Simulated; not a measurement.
# ZrPbO3 (Pm-3m): following an unstable mode

Which phase does ZrPbO3 (Pm-3m) fall into along its unstable mode, and how much energy does it gain?

Calculated with an electronic-structure code; DFT PBEsol, scalar-relativistic, plane waves, PAW; PAW set soft_1.

### Step 1. Set-up

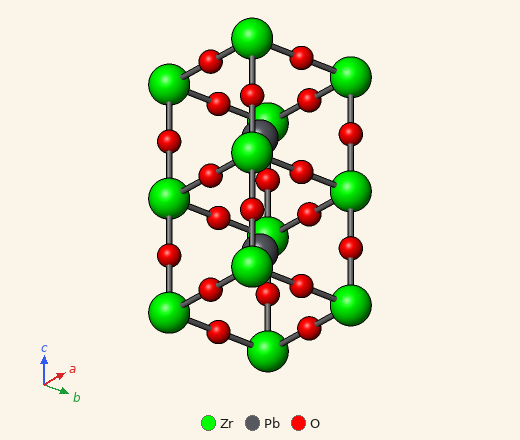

The cell as given, from a free direction (zirconium green, lead dark grey, oxygen red). 1×1×2 cells are drawn. Some periodic images of atoms are drawn too.

### Step 2. Response at finite wavevector

The cell comes from relaxations at this level that are not shown. Stability and thermal properties need the whole zone. Linear response on a 2×2×2 q mesh gives force constants as far as a supercell of that size would, and the tensors from the zone-centre run are typed in so that the long-range dipole term is interpolated apart.

The input, input.yaml:

```yaml
crystal:
  lattice:
    - [4.1411716751, 0.0, 0.0]
    - [0.0, 4.1411716751, 0.0]
    - [0.0, 0.0, 4.1411716751]
  atoms:
    - { symbol: Zr, position: [0.0, 0.0, 0.0] }
    - { symbol: Pb, position: [0.5, 0.5, 0.5] }
    - { symbol: O, position: [0.5, 0.0, 0.0] }
    - { symbol: O, position: [0.0, 0.0, 0.5] }
    - { symbol: O, position: [0.0, 0.5, 0.0] }
kpoints:
  mp_grid: { grid: [12, 12, 12] }
hamiltonian:
  xc: pbesol
  pseudopotentials: { kind: paw, paw: { folder: soft_1 }, xc_functional: pbe }
scf:
  occupations: { method: fixed }
output:
  eigenvalues: true
phonons:
  method: dfpt
  qmesh: [2, 2, 2]
  temperatures: { t_max: 1000, t_step: 50 }
  qpath:
    path:
      - [[0.0, 0.0, 0.0], [0.0, 0.5, 0.0], [0.5, 0.5, 0.0], [0.0, 0.0, 0.0], [0.5, 0.5, 0.5], [0.0, 0.5, 0.0]]
      - [[0.5, 0.5, 0.5], [0.5, 0.5, 0.0]]
    npoints: 10
  non_analytic_term:
    high_frequency_dielectric_tensor: [[6.951, 0.0, 0.0], [0.0, 6.951, 0.0], [0.0, 0.0, 6.951]]
    born_effective_charges:
      - { species: Zr, tensor: [[5.9281, 0.0, 0.0], [0.0, 5.9281, 0.0], [0.0, 0.0, 5.9281]] }
      - { species: Pb, tensor: [[3.9135, 0.0, 0.0], [0.0, 3.9135, 0.0], [0.0, 0.0, 3.9135]] }
      - { species: O, tensor: [[-4.9007, 0.0, 0.0], [0.0, -2.4705, 0.0], [0.0, 0.0, -2.4705]] }
      - { species: O, tensor: [[-2.4705, 0.0, 0.0], [0.0, -2.4705, 0.0], [0.0, 0.0, -4.9007]] }
      - { species: O, tensor: [[-2.4705, 0.0, 0.0], [0.0, -4.9007, 0.0], [0.0, 0.0, -2.4705]] }
    source: "zone-centre run at this cell"
```

On the command line:

```
$ dft run input.yaml --threads 4 --pin off --max-ram 10240MiB --backend cpu --events-out ev --progress --plain --runs-dir out
```

Numbers of over 12 decimals in the logs are rounded to 6 here.

The log of the run:

```text
Engine: dft, x86_64-unknown-linux-gnu
Pseudopotentials: kind: paw
Pseudopotential: Zr, paw, valence charge 12, recommended cutoff 420 eV (normal), soft_1/Zr.paw
Pseudopotential: Pb, paw, valence charge 14, recommended cutoff 420 eV (normal), soft_1/Pb.paw
Pseudopotential: O, paw, valence charge 6, recommended cutoff 420 eV (normal), soft_1/O.paw
Functional definition: PBEsol
  exchange = pbesol_x
  correlation = pbesol_c
Crystal: 5 atoms, lattice volume = 71.018 Å³
Basis set: ecut = 420 eV, 1357 PW (Γ), exchange–correlation on 60×60×60 points (8 copies of the dense FFT grid, shifted against one another)
Bands: 27, of which v1, the nominal top of the filled ones, is band 22 counted from 1 (21 counted from 0)
Symmetry: 48 space group operations
k-points: 84 of 1728
Non-local potential: Zr, projectors of the file, l = 0: 3, l = 1: 2, l = 2: 2, l = 3: 1
Non-local potential: Pb, projectors of the file, l = 0: 2, l = 1: 2, l = 2: 2, l = 3: 1
Non-local potential: O, projectors of the file, l = 0: 2, l = 1: 2, l = 2: 1
PAW form: soft (Blöchl's): semilocal exchange-correlation on the pseudo side does not see the compensation charge
PAW frozen core: Zr, regenerated for the run's functional, and the local potential with it (the file was generated under x = pbe(κ = 0.804, μ = 0.219515), c = pbe(β = 0.066725))
PAW frozen core: Pb, regenerated for the run's functional, and the local potential with it (the file was generated under x = pbe(κ = 0.804, μ = 0.219515), c = pbe(β = 0.066725))
PAW frozen core: O, regenerated for the run's functional, and the local potential with it (the file was generated under x = pbe(κ = 0.804, μ = 0.219515), c = pbe(β = 0.066725))
PAW one-centre angular grid: Zr, 590 points (default); XC on 64 Gauss nodes
PAW one-centre angular grid: Pb, 590 points (default); XC on 64 Gauss nodes
PAW one-centre angular grid: O, 110 points (default); XC on 64 Gauss nodes
Initial density: superposition of atomic densities (chi_scale 0.1, normalization cell, long waves kept (reshape's long-wave potential 0.00 eV rms))
Initial wavefunctions: pseudopotential atomic-orbital guess
Functional: x = pbesol(κ = 0.804, μ = 0.123457), c = pbesol(β = 0.046)
SCF iter   1: F=—  HF=-17574.414844 eV  |F-HF|=—  |Δ(HF+E_count)|=         —  Δρ=5.49e-2  dr2=3.89e0  ethr=3.10e-3  ⟨swp⟩=4.5  Hψ=8843  notcnv=0  defer=203
preconditioner: auto → Resta (q_TF=auto, 2.519 Å⁻¹)  ε∞=4.4  [insulator: Δε(μ)=2.444 eV  Ē_g=15.576 eV  n_scr=18 (ndim 8)  ℏωp=28.6 eV  f_vac=0.000  ε∞_Penn≈4.4]
SCF iter   2: F=—  HF=-17573.480644 eV  |F-HF|=—  |Δ(HF+E_count)|=   9.34e-1  Δρ=3.20e-2  dr2=1.16e0  ethr=3.10e-3  ⟨swp⟩=3.0  Hψ=4370  notcnv=0  defer=177
SCF iter   3: F=—  HF=-17573.110911 eV  |F-HF|=—  |Δ(HF+E_count)|=   3.70e-1  Δρ=1.49e-2  dr2=1.75e-1  ethr=2.64e-3  ⟨swp⟩=3.1  Hψ=4318  notcnv=0  defer=201
SCF iter   4: F=—  HF=-17573.072244 eV  |F-HF|=—  |Δ(HF+E_count)|=   3.87e-2  Δρ=4.63e-3  dr2=9.03e-3  ethr=3.98e-4  ⟨swp⟩=2.8  Hψ=3848  notcnv=0  defer=238
SCF iter   5: F=—  HF=-17573.071594 eV  |F-HF|=—  |Δ(HF+E_count)|=   6.50e-4  Δρ=7.38e-4  dr2=4.02e-4  ethr=2.05e-5  ⟨swp⟩=2.0  Hψ=3461  notcnv=0  defer=242
SCF iter   6: F=—  HF=-17573.071724 eV  |F-HF|=—  |Δ(HF+E_count)|=   1.30e-4  Δρ=1.70e-4  dr2=2.00e-5  ethr=9.13e-7  ⟨swp⟩=3.3  Hψ=4265  notcnv=0  defer=241
SCF iter   7: F=—  HF=-17573.071724 eV  |F-HF|=—  |Δ(HF+E_count)|=   5.31e-7  Δρ=4.23e-5  dr2=1.39e-6  ethr=4.55e-8  ⟨swp⟩=2.1  Hψ=3192  notcnv=0  defer=198
SCF iter   8: F=—  HF=-17573.071725 eV  |F-HF|=—  |Δ(HF+E_count)|=   5.58e-7  Δρ=5.54e-6  dr2=2.37e-8  ethr=3.16e-9  ⟨swp⟩=2.0  Hψ=2985  notcnv=0  defer=95
SCF iter   9: F=—  HF=-17573.071725 eV  |F-HF|=—  |Δ(HF+E_count)|=   1.40e-8  Δρ=1.33e-6  dr2=1.30e-9  ethr=5.40e-11  ⟨swp⟩=2.0  Hψ=3454  notcnv=0  defer=95
SCF iter  10: F=—  HF=-17573.071725 eV  |F-HF|=—  |Δ(HF+E_count)|=  4.62e-10  Δρ=1.49e-7  dr2=1.23e-11  ethr=2.95e-12  ⟨swp⟩=2.0  Hψ=3271  notcnv=0  defer=95
SCF iter  11: F=-17573.071725 eV  HF=-17573.071725 eV  |F-HF|=3.64e-12  |Δ(HF+E_count)|=  3.64e-12  Δρ=2.19e-8  dr2=2.04e-13  ethr=1.00e-12  ⟨swp⟩=11.3  Hψ=12683  notcnv=0
SCF 1 converged in 11 iterations: F = -17573.071725 eV  dr2 = 2.04e-13
  greatest PAW one-centre occupation: 0.997 electrons in one spin orbital (limit 2), on the Zr atom at site 0 (counted from 0), in its partial waves of l = 0
NSCF: frozen V_eff on 84 k-points
NSCF: frozen V_eff on 343 k-points
DFPT response loops at q = (0, 0, 0) (fractional): preconditioner auto → none (the input reference at scf.mixing.eps_inf says where Resta's filter doesn't serve); β = 0.50; Broyden in place of MSR1
NSCF: frozen V_eff on 686 k-points
DFPT response loops at q = (0, 0, -0.5) (fractional): preconditioner auto → Resta (q_TF=auto, 2.519 Å⁻¹)  ε∞=5.1 (no band partly filled); β = 1.00, the filter's whole step (`scf.mixing.beta` (0.50) is not read by the response loops at its default; to damp them type it under 1.00, their step now; it binds the ground state too); Broyden in place of MSR1
NSCF: frozen V_eff on 686 k-points
DFPT response loops at q = (0, -0.5, -0.5) (fractional): mixed as the last ones told, above
NSCF: frozen V_eff on 686 k-points
DFPT response loops at q = (-0.5, -0.5, -0.5) (fractional): mixed as the last ones told, above
SCF converged after 11 iterations
Free energy (F): -17573.071725 eV
Harris-Foulkes:  -17573.071725 eV  (|F-HF|=3.64e-12)
Internal energy: -17573.071725 eV  (E = F + TS)
E sigma→0 (E₀):  -17573.071725 eV
Fermi energy:    9.664449 eV
--- Per-component energies (eV) ---
  E_band       = -118.135899
  E_kinetic    = 1111.892363
  E_local      = -2420.942356  (includes V_loc(G=0)·N_el)
  E_nonlocal   = 538.296084
  E_hartree    = 867.577636
  E_xc         = -572.603390
  E_vxc        = -595.719683  (∫ρ·V_xc dr)
  E_paw        = -13617.971639  (= ΣΔE_a)
  E_vpaw       = -486.819897  (= ΣTr[D̂ρ^β])
  E_aug_tail   = 0.002322  (compensation charges beyond the density's cutoff)
  E_ewald      = -3479.656500
  E_core_change = 0.333755  (= ΣΔE_core)
  E_smearing   = -0.000000  (= −TS)
  E_closure    = 0.000000  (closes the sum)
  Σ components = -17573.071725   (vs F -17573.071725, Δ=0.00e0)
--- Band table (eV; the first three rows and the last of 84) ---
  k-point 0: bands = [... 18 lower, 8.6310, 9.2824, 9.2824, 9.2824, 13.3653, 13.3653, 13.3653, 16.1530, ... 1 higher]
  k-point 1: bands = [... 18 lower, 8.6135, 9.0758, 9.2666, 9.2666, 13.3683, 13.5108, 13.5108, 15.7170, ... 1 higher]
  k-point 2: bands = [... 18 lower, 8.5662, 8.6737, 9.2409, 9.2409, 13.3765, 13.8863, 13.8863, 14.8371, ... 1 higher]
  k-point 83: bands = [... 18 lower, 6.1206, 9.6389, 9.6389, 9.6389, 15.3543, 15.3543, 15.3543, 16.9514, ... 1 higher]
--- Phonons (Γ-DFPT): 4 representative perturbations + reference (Σ response iterations 13) ---
  ASR residual: 6.259e-5 → 0.000e0 eV/Å²; symmetrization residual: 2.678e-6 eV/Å²
  ASR residual per site (eV/Å²): 6.26e-5 3.39e-6 1.73e-5 1.73e-5 1.73e-5
  Γ frequencies (cm⁻¹): -134.27 -134.27 -134.27 0.00 0.00 0.00 70.44 70.44 70.44 153.95 153.95 153.95 548.86 548.86 548.86
--- Phonons (arbitrary-q DFPT): 4 irreducible q on the 2×2×2 mesh ---
  q = [0.0000, 0.0000, 0.0000] (star 1, of the zone-centre solve; hermiticity 3.43e-7, symmetrization 6.55e-13): -134.27 -134.27 -134.27 -0.00 0.00 0.00 70.44 70.44 70.44 153.95 153.95 153.95 548.86 548.86 548.86
  q = [0.0000, 0.0000, -0.5000] (star 3, 9 solved perturbations in 2646 linear systems a pass and spin channel, the states on 343 of 1728 k-point pairs; hermiticity 1.20e-7, symmetrization 1.00e-13): -54.79 -54.79 53.57 53.57 90.46 129.57 139.43 139.43 194.84 194.84 206.16 379.12 543.62 543.62 748.29
  q = [0.0000, -0.5000, -0.5000] (star 3, 9 solved perturbations in 2646 linear systems a pass and spin channel, the states on 343 of 1728 k-point pairs; hermiticity 1.57e-7, symmetrization 1.38e-13): -176.79 -89.61 -89.61 -15.84 117.08 142.43 142.43 212.01 212.01 308.38 308.38 352.23 537.11 601.76 803.51
  q = [-0.5000, -0.5000, -0.5000] (star 1, 4 solved perturbations in 931 linear systems a pass and spin channel, the states on 343 of 1728 k-point pairs; hermiticity 1.86e-7, symmetrization 3.16e-13): -182.41 -182.41 -182.41 -52.06 -52.06 -52.06 294.96 294.96 294.96 297.36 297.36 297.36 591.63 591.63 833.95
  sum rule: each row above includes the acoustic sum rule's correction from the zone centre's row sums; it moved no ω² by more than (0.54 cm⁻¹)²
  mesh force constants: q→R imaginary residual 1.23e-17; ASR residual 6.259e-5 → 0.000e0 eV/Å²; symmetrization residual 1.243e-14 eV/Å²
  interpolated dispersion: 63 rows × 15 modes
  density of states and harmonic sums: on the 16×16×16 q-mesh, interpolated from the force constants of a 2×2×2 supercell (with the dipole–dipole term of supplied tensors)
  largest difference from the sums on the solved wave vectors: F 1.68e-2 eV, S 2.55e-5 and C_V 6.26e-6 eV/K
  zero-point energy: 0.215758 eV/cell   skipped modes (ω ≤ 0): 616, of them read as no rigid motion or as one in doubt: 613 (3.728e0 modes/cell left out, lowest -182.41 cm⁻¹)   left out of the sums: 2.49e-1 of the cell's modes: C_V's classical limit lies that fraction below 3 k_B per atom; for a crystal, a wire or a layer, F and S can be off by more, and a phonons.interpolated_qmesh denser along its periods is the remedy for the sampling
```

The job ended after 5.5 min (4 threads of Intel Xeon Platinum 8259CL at 2.50GHz (Skylake/Cascade Lake), shared host; peak memory 1.8 GiB).

Reading the cycles: dr2 is the Hartree energy of the density residual (eV), the measure of convergence; HF is the Harris–Foulkes estimate of the energy, which meets the free energy F at convergence.

This step gave:

```yaml
gap_on_the_k_mesh: 2.340 eV
volume_per_atom: 14.20 Å³
sum_rule_residual_before_enforcement: 6.26e-5 eV/Å²
lowest_frequency_on_the_path: -182.4 cm⁻¹
point_group: m-3m
highest_frequency_on_the_path_or_at_a_solved_wavevector: 834 cm⁻¹
highest_optical_mode_at_the_zone_centre_no_lo_to_term: 548.9 cm⁻¹
lowest_optical_zone_centre_mode: -134.3 cm⁻¹
lowest_mode_on_the_q_mesh_acoustic_modes_at_gamma_apart: -182.4 cm⁻¹
```

Frequencies (cm⁻¹) solved at each irreducible wavevector; negative means imaginary. Frequencies by wavevector, by row:

```csv
q in reciprocal lattice units,star,mode 1,mode 2,mode 3,mode 4,mode 13,mode 14,mode 15
0 0 0,1,-134.3,-134.3,-134.3,0,548.9,548.9,548.9
0 0 -0.5,3,-54.8,-54.8,53.6,53.6,543.6,543.6,748.3
0 -0.5 -0.5,3,-176.8,-89.6,-89.6,-15.8,537.1,601.8,803.5
-0.5 -0.5 -0.5,1,-182.4,-182.4,-182.4,-52.1,591.6,591.6,834
```

Interpolated from a 2×2×2 q mesh, rough between the solved points, with the LO-TO term (at Γ the limit along the path; where Γ stands inside the path, tables give the limit on arrival). Phonon branches along the path, in cm⁻¹:

```csv
point,branch 1,branch 2,branch 3,branch 4,branch 12,branch 13,branch 14,branch 15
Γ,-134,-134,0,0,323,549,549,684
X,-55,-55,54,54,379,544,544,748
M,-177,-90,-90,-16,352,537,602,804
Γ,-134,-134,0,0,323,549,549,684
R,-182,-182,-182,-52,297,592,592,834
X,-55,-55,54,54,379,544,544,748
jump to R,-182,-182,-182,-52,297,592,592,834
M,-177,-90,-90,-16,352,537,602,804
```

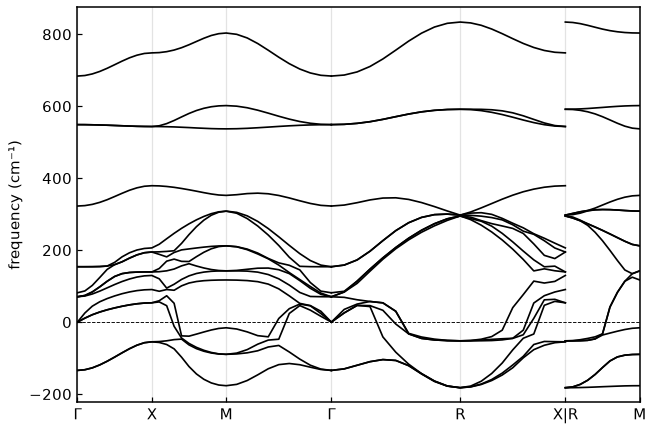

Phonon branches along the path.

Symmetry leaves 4 wavevectors to solve. The lowest mode among them, the acoustic zeros apart, lies at q = (-0.5, -0.5, -0.5) and is imaginary, 182.4i cm⁻¹, so the energy falls along it.

### Step 3. The mode frozen in, largest atomic shift 0 Å

The mode followed lies at q = (-0.5, -0.5, -0.5) with frequency 182.4i cm⁻¹ and is 3-fold degenerate, the softest among the wavevectors solved. At small amplitude the distorted cell has space group no. 167 by a symmetry search on the positions. The undistorted cell that holds it gives the zero of energy on the same k mesh.

System of this step: ZrPbO3. The structure is cubic, space group Pm-3m (No. 221). The conventional cell has a = 4.141 Å, b = 4.141 Å, c = 4.141 Å, α = 90.00°, β = 90.00°, γ = 90.00°. Nearest to Zr lie 6 O at 2.07 Å. Nearest to Pb lie 12 O at 2.93 Å. Nearest to O lie 2 Zr at 2.07 Å. Farther neighbours and most contacts between anions are not listed.

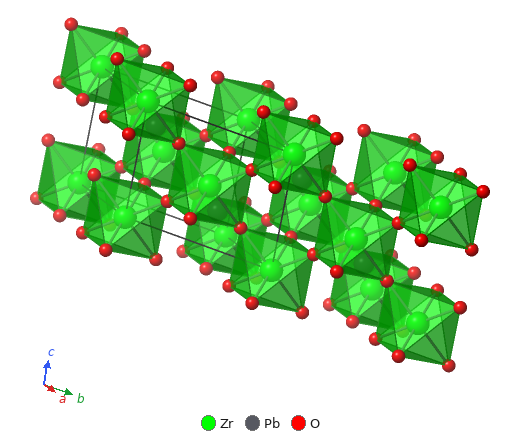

The cell of this step (zirconium green, lead dark grey, oxygen red). 1×2×1 cells are drawn. Some periodic images of atoms are drawn too.

The input, input.yaml:

```yaml
crystal:
  lattice:
    - [4.1411716751, 4.1411716751, 0.0]
    - [4.1411716751, 0.0, 4.1411716751]
    - [4.1411716751, 0.0, -4.1411716751]
  atoms:
    - { symbol: Zr, position: [0.0, 0.0, 0.0] }
    - { symbol: Zr, position: [0.0, 0.5, 0.5] }
    - { symbol: Pb, position: [0.5, 0.25, 0.75] }
    - { symbol: Pb, position: [0.5, 0.75, 0.25] }
    - { symbol: O, position: [0.0, 0.25, 0.25] }
    - { symbol: O, position: [0.0, 0.75, 0.75] }
    - { symbol: O, position: [0.0, 0.25, 0.75] }
    - { symbol: O, position: [0.0, 0.75, 0.25] }
    - { symbol: O, position: [0.5, 0.75, 0.75] }
    - { symbol: O, position: [0.5, 0.25, 0.25] }
kpoints:
  mp_grid: { grid: [8, 8, 8] }
hamiltonian:
  xc: pbesol
  pseudopotentials: { kind: paw, paw: { folder: soft_1 }, xc_functional: pbe }
scf:
  occupations: { method: gaussian, width: 0.02 }
output:
  forces: true
  stress: true
  eigenvalues: true
```

The log of the run:

```text
[...]
Crystal: 10 atoms, lattice volume = 142.036 Å³
Basis set: ecut = 420 eV, 2733 PW (Γ), exchange–correlation on 80×80×80 points (8 copies of the dense FFT grid, shifted against one another)
Bands: 54, of which v1, the nominal top of the filled ones, is band 44 counted from 1 (43 counted from 0)
Symmetry: 96 space group operations
[...]
k-points: 29 of 512
[...]
k-point 0: bands = [... 40 lower, 9.2824, 9.6390, 9.6390, 9.6390, 13.3653, 13.3653, 13.3653, 15.3542, ... 4 higher]
  k-point 1: bands = [... 40 lower, 9.1807, 9.5778, 9.5778, 9.5961, 13.5031, 13.5414, 13.5414, 14.8985, ... 4 higher]
  k-point 2: bands = [... 40 lower, 8.9314, 9.4025, 9.4025, 9.4762, 13.7335, 13.9397, 13.9982, 13.9982, ... 4 higher]
  k-point 28: bands = [... 40 lower, 9.0142, 9.0142, 9.2537, 9.2537, 13.1173, 13.1173, 14.4403, 14.4403, ... 4 higher]
[key lines of the parts left out:]
SCF converged after 7 iterations
Free energy (F): -35146.143300 eV
Fermi energy:    10.834215 eV
P = ⅓ Tr σ = -0.0046 GPa (-0.046 kbar)
```

Elapsed: 3.8 s, on 4 threads; peak memory 0.65 GiB; 13 s of CPU time.

This step gave:

- pressure: -0.004601 GPa
- gap on the k-mesh: 2.339 eV
- energy from the undistorted cell: 0 meV/atom

At this level the gap is 2.34 eV on the k-mesh of the self-consistent run, which can miss the band edges.

### Step 4. The mode frozen in, largest atomic shift 0.32 Å

The atoms are moved along the unstable eigenvector, the largest shift by 0.32 Å, with the cell fixed.

input.yaml, the sections that differ from step 3:

```yaml
crystal:
  lattice:
    - [4.1411716751, 4.1411716751, 0.0]
    - [4.1411716751, 0.0, 4.1411716751]
    - [4.1411716751, 0.0, -4.1411716751]
  atoms:
    - { symbol: Zr, position: [0.0, 0.0, 0.0] }
    - { symbol: Zr, position: [0.0, 0.5, 0.5] }
    - { symbol: Pb, position: [0.5, 0.25, 0.75] }
    - { symbol: Pb, position: [0.5, 0.75, 0.25] }
    - { symbol: O, position: [-0.0546401327, 0.25, 0.3046401327] }
    - { symbol: O, position: [0.0546401327, 0.75, 0.6953598673] }
    - { symbol: O, position: [-0.0546401327, 0.3046401327, 0.8046401327] }
    - { symbol: O, position: [0.0546401327, 0.6953598673, 0.1953598673] }
    - { symbol: O, position: [0.5, 0.8046401327, 0.75] }
    - { symbol: O, position: [0.5, 0.1953598673, 0.25] }
# kpoints, hamiltonian, scf, output: as in step 3
```

The log of the run:

```text
[...]
Crystal: 10 atoms, lattice volume = 142.036 Å³
Basis set: ecut = 420 eV, 2733 PW (Γ), exchange–correlation on 80×80×80 points (8 copies of the dense FFT grid, shifted against one another)
Bands: 54, of which v1, the nominal top of the filled ones, is band 44 counted from 1 (43 counted from 0)
Symmetry: 12 space group operations
[...]
k-points: 65 of 512
[...]
k-point 0: bands = [... 40 lower, 9.1699, 9.3927, 9.3927, 9.4800, 13.2821, 13.2821, 13.3031, 15.5589, ... 4 higher]
  k-point 1: bands = [... 40 lower, 9.0192, 9.3705, 9.3897, 9.5512, 13.4201, 13.4245, 13.4480, 15.2842, ... 4 higher]
  k-point 2: bands = [... 40 lower, 8.8280, 9.2797, 9.3121, 9.5531, 13.6969, 13.7118, 13.8362, 14.4852, ... 4 higher]
  k-point 64: bands = [... 40 lower, 8.7856, 8.7856, 9.4408, 9.4408, 12.8707, 12.8707, 14.9095, 14.9095, ... 4 higher]
[key lines of the parts left out:]
SCF converged after 7 iterations
Free energy (F): -35146.517750 eV
Fermi energy:    11.197082 eV
P = ⅓ Tr σ = -2.1372 GPa (-21.372 kbar)
```

Run time: 7.3 s. Hardware: 4 threads; peak memory 0.78 GiB; 27 s of CPU time.

This step gave:

- pressure: -2.137 GPa
- gap on the k-mesh: 2.647 eV
- energy from the undistorted cell: -37.45 meV/atom

The energy, extrapolated to zero smearing, is -37.45 meV/atom against the undistorted cell.

The run ends at a pressure of -2.14 GPa, with forces up to 0.17 eV/Å.

### Step 5. Energy along the mode, all amplitudes (two of the runs are shown above)

An imaginary frequency means negative curvature, so the energy should fall and then rise again as anharmonic terms take over.

This step gave:

| Property | Result |
| --- | --- |
| depth at the lowest point sampled | 37.45 meV/atom |
| largest atomic shift at that point | 0.32 Å |

Energy from the parent against largest atomic shift:

```csv
largest atomic shift (Å),energy from the parent (meV/atom)
0.000,0
0.040,-0.934
0.080,-3.66
0.140,-10.6
0.220,-23.2
0.320,-37.4
0.450,-34.9
0.600,38.1
```

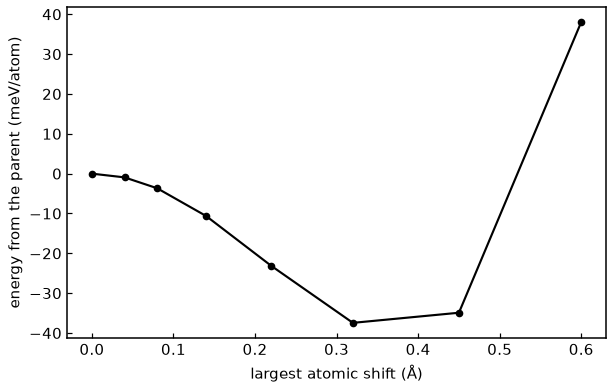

Energy from the parent, plotted against largest atomic shift.

Displacement at unit largest shift by atom:

```csv
atom,x (Å),y (Å),z (Å),size
Zr1,0.000,0.000,0.000,0.000
Zr2,0.000,0.000,0.000,0.000
Pb3,0.000,0.000,0.000,0.000
Pb4,0.000,0.000,0.000,0.000
O5,0.000,-0.707,-0.707,1.000
O6,0.000,0.707,0.707,1.000
O7,0.707,-0.707,0.000,1.000
O8,-0.707,0.707,0.000,1.000
O9,0.707,0.000,0.707,1.000
O10,-0.707,0.000,-0.707,1.000
```

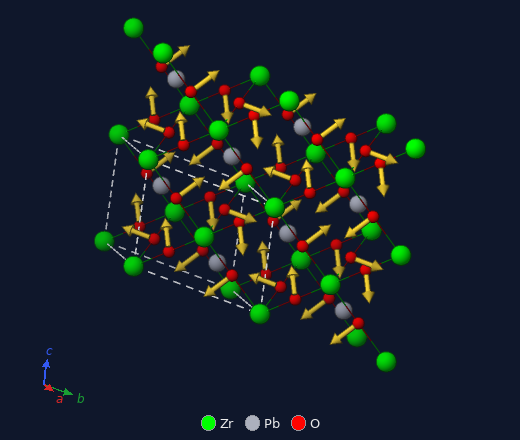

Displacement at unit largest shift as arrows, the longest 1.000 Å. 1×2×2 cells are drawn. Some periodic images of atoms are drawn too.

The lowest of the steps tried is at 0.32 Å, 37.4 meV/atom below the parent; the bottom of the well need not coincide with a step.

[end of part 1 of 2]

[Logs are printed without paths, hosts, clocks, repeated set-up lines and the standing remarks that a program may print on its own settings, such as how far it seeks lower states.]

[Hosts, paths, dates, database ids (printed as entryN), source tags and the programs' standing remarks are cut or masked in the printed files.]
